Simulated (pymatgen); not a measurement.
# One pattern, four candidates

The powder pattern below belongs to one of these crystals of the zinc blende type: CdTe (a = 6.48 Å), GaSb (a = 6.10 Å), ZnS (a = 5.41 Å) or InP (a = 5.87 Å). It was simulated for Cu Kα radiation (1.5418 Å). Which one?

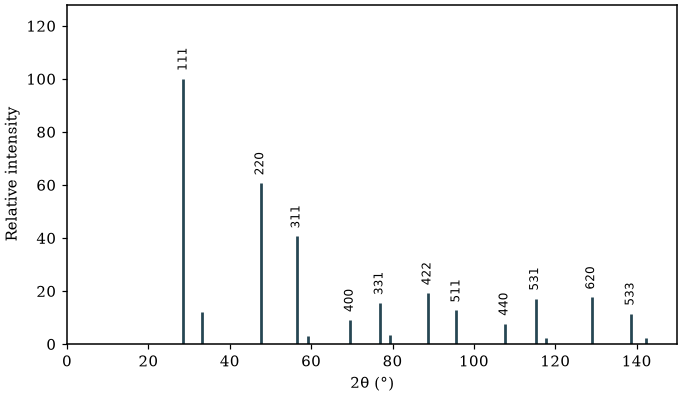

**Answer.** (311) stands at 2θ = 56.48°, so d = 1.5418 / (2 sin 28.240°) = 1.629 Å and a = d√11 = 5.40 Å. That is ZnS.

Cost of the run (pymatgen, X-ray powder pattern, ZnS): 2.6 s of wall time on 1 thread of Arm Neoverse N1, shared host.
